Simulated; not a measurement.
# BeTe: from ε₂ to the dielectric constant ε∞

BeTe in the cubic space group F4̄3m, with a = 5.626 Å. The run used PBEsol, for independent particles, on a mesh of 10 × 10 × 10 k-points with the bands interpolated in between, with Gaussian lines of 0.17 eV full width.

All transitions between bands add to the electrons' share of the dielectric constant, ε∞, each weighted by the inverse of its energy.

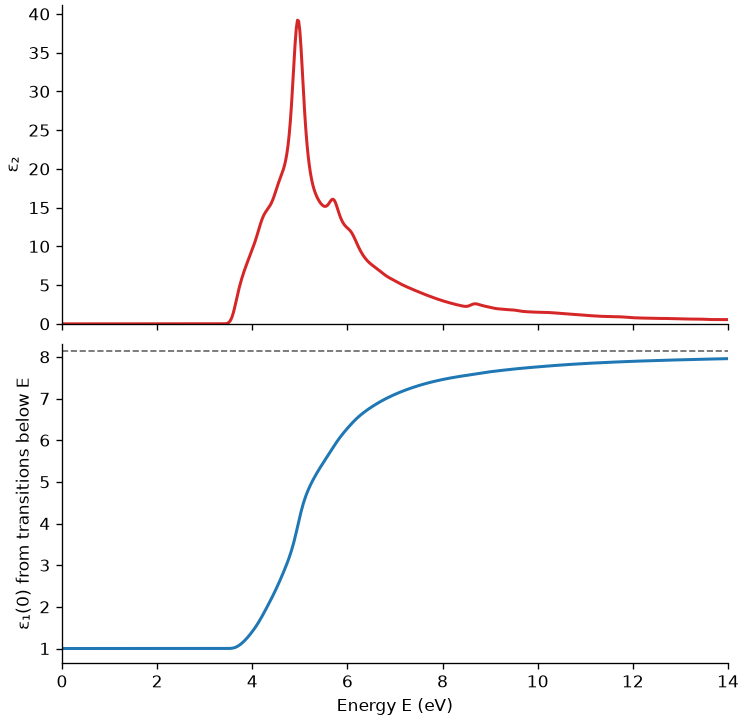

The lower curve adds up the transitions by ε₁(0) = 1 + (2/π) ∫ ε₂(E)/E dE, from zero to the energy on the axis. The dashed line marks where the run's own curve of ε₁ starts, 8.13. Half of what exceeds 1 is reached at 5.1 eV; transitions above 8 eV add 0.68. The integral ends at 7.96, so a small part comes from transitions beyond the plot. Weighted with E instead of 1/E, the same integral counts electrons: up to 14 eV it comes to 7.4 electrons for each BeTe.

Without local fields ε∞ as a rule comes out larger than with them. The attraction between electron and hole is left out; it would move strength to lower energies. Since PBEsol tends to underestimate gaps, a measured ε∞ is probably lower. Spin–orbit coupling, sizeable for Te, isn't included.

Values given without a source come from calculations.

Run time: 5.5 s on 4 threads of Arm Neoverse V2, shared host (SCF, optical response and bands, PBEsol, BeTe, 2 atoms, k-mesh 7×7×7, cutoff 420 eV, dense mesh 10×10×10).
